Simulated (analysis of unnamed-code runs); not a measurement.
# A hopping polaron: electron on Ti in BaTiO₃

In BaTiO₃ (R3m) one electron was added, which traps itself on a Ti atom with the lattice distorted round it. The picture follows the energy (PBEsol+U, 60 atoms) while all atoms move in a straight line from the structure with the electron on one atom to that with it on another, 4.0 Å away, keeping the lowest state found at each point.

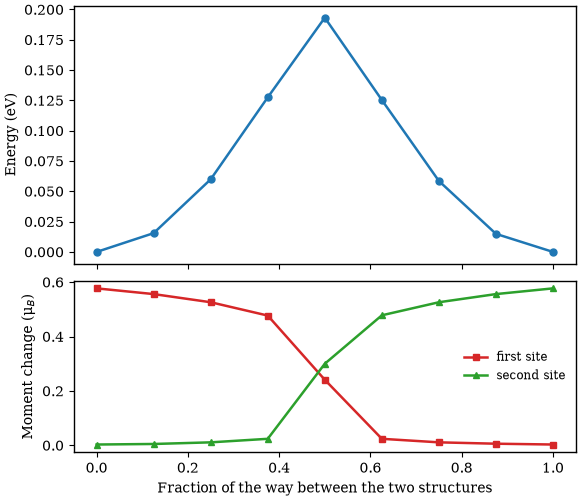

The energy rises to 0.19 eV halfway, and both ends are alike. At the start the electron sits on the first Ti atom, whose moment differs from that in the host by 0.58 μB; at the end it sits on the second. At the top both atoms share it (0.24 and 0.30 μB). The straight line between the structures isn't the lowest path, and only a few of its points were run, so this is a rough figure for the barrier. Both the trapping and the barrier depend on the U that was chosen.

Values given without a source come from calculations.

Measured cost of this study's runs, whether or not they are used above (BaTiO3, 60 atoms, k-mesh 1×1×1, cutoff 420 eV), all on 8 threads of Arm Neoverse V1, shared host:

| run | level | charge | runs | wall time |
| --- | --- | --- | --- | --- |
| relaxation of atoms | PBEsol+U | 0 | 1 | 68 s |
| relaxation of atoms | PBEsol+U, spin-polarised | -1 | 2 | 3.2 to 3.3 min each |
| SCF, from a saved state | PBEsol+U, spin-polarised | -1 | 10 | 17 s to 2 min each |
| SCF | PBEsol+U, spin-polarised | -1 | 1 | 99 s |

Each time is that of one step. Some steps read the files of earlier runs, which need not all be listed here.
